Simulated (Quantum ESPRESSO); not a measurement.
# VSb₂: crystal structure

VSb₂, tetragonal, space group I4/mcm (No. 140); a = 6.504 Å and c = 5.957 Å. This is the relaxed structure, by LDA+U in Quantum ESPRESSO.

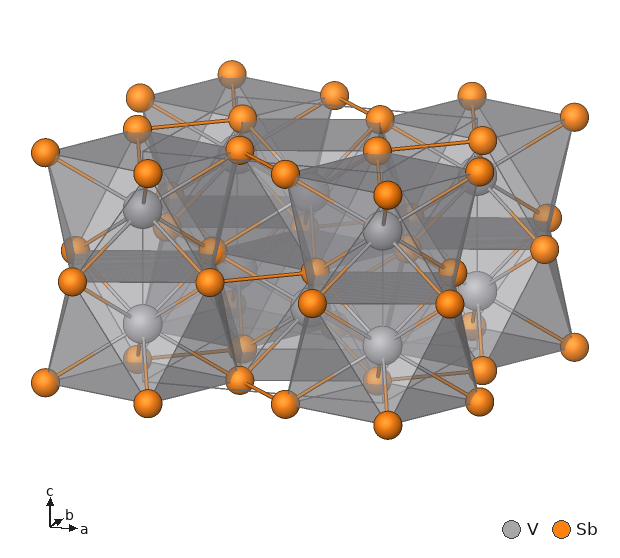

The V atoms sit inside the shaded polyhedra. Thin lines mark the conventional cell. Atoms beyond the cell are drawn where they complete the neighbours of those inside.

Each V has eight Sb neighbours, 2.87 Å away, at the corners of a square antiprism. The VSb₈ square antiprisms share faces, edges and corners with one another. Each Sb is bound to one Sb and four V. Taken together, the bonds run through the whole crystal in three dimensions.

The conventional cell holds 4 formula units in 252.0 Å³, which makes a density of 7.76 g/cm³.

Measured cost: 10 min on 8 MPI ranks of Arm Neoverse V2, shared host (Quantum ESPRESSO's pw.x, cell relaxation, LDA+U, spin-polarised, VSb2, 6 atoms, k-mesh 6×6×6, cutoff 612.3 eV).

[This study's Quantum ESPRESSO runs used version 7.5.]
